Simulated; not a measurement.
# ZnS (Wurtzite-2H, P6_3mc): ε0 along the axis against strain, fitted and tested on a withheld row

The database entry behind the starting cell differs from later determinations by our own check (about 0.4 % short), so it need not match the best structure at ambient conditions.

System: ZnS (Wurtzite-2H, P6_3mc), 2 S and 2 Zn in the cell. From the study “ZnS (Wurtzite-2H, P6_3mc) under uniaxial strain along c”.

Method: DFT LDA, scalar-relativistic, plane waves, PAW; PAW set soft_1. Settings shared by all rows: cutoff 420 eV. The PAW files were made for PBE; the program adapts parts of them to the functional of the run, but their partial waves stay those of PBE, an approximation that was not tested in this session. Only the zone centre was solved, so an instability at another wavevector cannot show here.

Stress is positive in compression; energies are extrapolated to zero smearing, and E0 is that at rest; the edges not held and the atoms are relaxed in each cell.

The table, with one value held back:

| strain (%) | ε0 along the axis |
| --- | --- |
| -4 | 8.550 |
| -3 | 8.605 |
| -2 | 8.692 |
| -1 | 8.810 |
| 0 | 8.957 |
| 1 | 9.135 |
| 2 | 9.346 |
| 3 | 9.589 |
| 4 | ? |

Fit the rows given and predict the ε0 along the axis at strain = 4 %.

**Law.** No simple law fixes how ε0 follows the strain; it is smooth while the state stays the same, so a cubic is fitted. In symbols, ε0 = c0 + c1 x + c2 x² + c3 x³, x in %.

**Fit.** Least squares on 8 rows gives c0 = 8.95672, c1 = 0.16323, c2 = 0.015622 and c3 = 6.5657e-5.

| strain (%) | computed | fit | computed − fit |
| --- | --- | --- | --- |
| -4 | 8.550 | 8.5495 | 0.0005 |
| -3 | 8.605 | 8.6059 | -0.0009 |
| -2 | 8.692 | 8.6922 | -0.0002 |
| -1 | 8.810 | 8.8090 | 0.0010 |
| 0 | 8.957 | 8.9567 | 0.0003 |
| 1 | 9.135 | 9.1356 | -0.0006 |
| 2 | 9.346 | 9.3462 | -0.0002 |
| 3 | 9.589 | 9.5888 | 0.0002 |

At zero strain ε0 changes by 1.82 % for each percent of strain.

**Prediction.** At strain = 4 % the law predicts 9.8638. The computed value is 9.871, 0.0072 above the prediction (0.1 % of it). The row lies beyond the fitted rows, so this is an extrapolation. The miss is 13 times the rms residual of the fit, 0.0006.

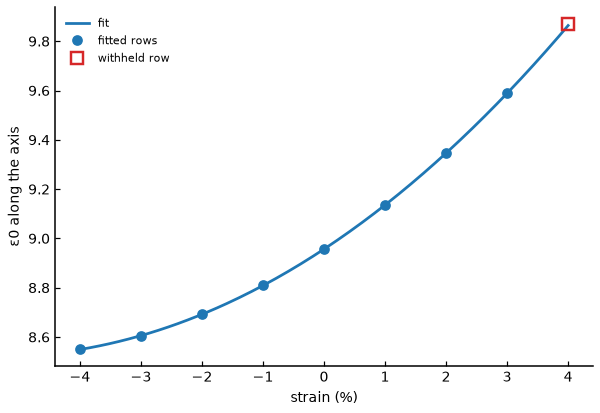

The rows, the fitted law and the withheld row.

Measured cost of this study's runs, whether or not they are used above (LDA, ZnS, 4 atoms, cutoff 420 eV), all on 4 threads of Arm Neoverse V2, shared host:

| run | k-mesh | runs | wall time |
| --- | --- | --- | --- |
| cell relaxation | 9×9×6 | 1 | 15 s |
| cell relaxation | 12×12×8 | 9 | 11 to 51 s each |
| DFPT phonons | 12×12×8 | 9 | 2.4 to 2.9 min each |

[Hosts, paths, dates, database ids (printed as entryN), source tags and the programs' standing remarks are cut or masked in the printed files.]
